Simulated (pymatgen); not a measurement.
# NiSe₂: X-ray and neutron lines compared

NiSe₂ in the orthorhombic space group Pnnm, a = 4.892 Å, b = 5.989 Å and c = 3.650 Å (computed by DFT). The two patterns below are simulations from the same structure, for Cu Kα radiation (1.5418 Å) and neutrons of 1.494 Å (without magnetic scattering). The axis Q = 4π sin θ/λ doesn’t depend on the wavelength, so lines of the same planes stand at the same place.

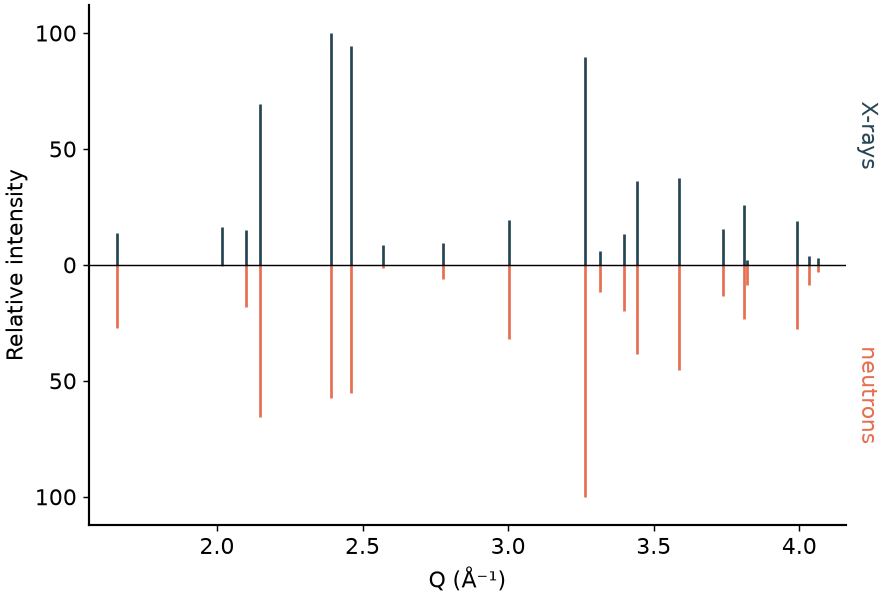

In the range that both cover, (111) (d = 2.629 Å) is the strongest line with X-rays and (211) (d = 1.924 Å) with neutrons. (111) goes from 100 % with X-rays to 57 % with neutrons. X-rays scatter from electrons, so Se with 34 of them outweighs Ni with 28, and the atoms' scattering falls off towards high Q. Neutrons scatter from nuclei, without such a fall-off, and with scattering lengths that have nothing to do with the number of electrons: 8.0 fm for Se and 10.3 fm for Ni. The X-ray pattern was computed with the atoms at rest, the neutron pattern with B factors of 1.3 to 1.7 Å². Both patterns are scaled to their strongest line in the range shown; lines under about 0.5 % are missing. The run says nothing on whether this crystal structure is the stable one.

What the underlying runs cost (pymatgen, NiSe2), all on 1 thread of Arm Neoverse N1, shared host:

| run | wall time |
| --- | --- |
| X-ray powder pattern | 2.2 s |
| neutron powder pattern | 1.9 s |
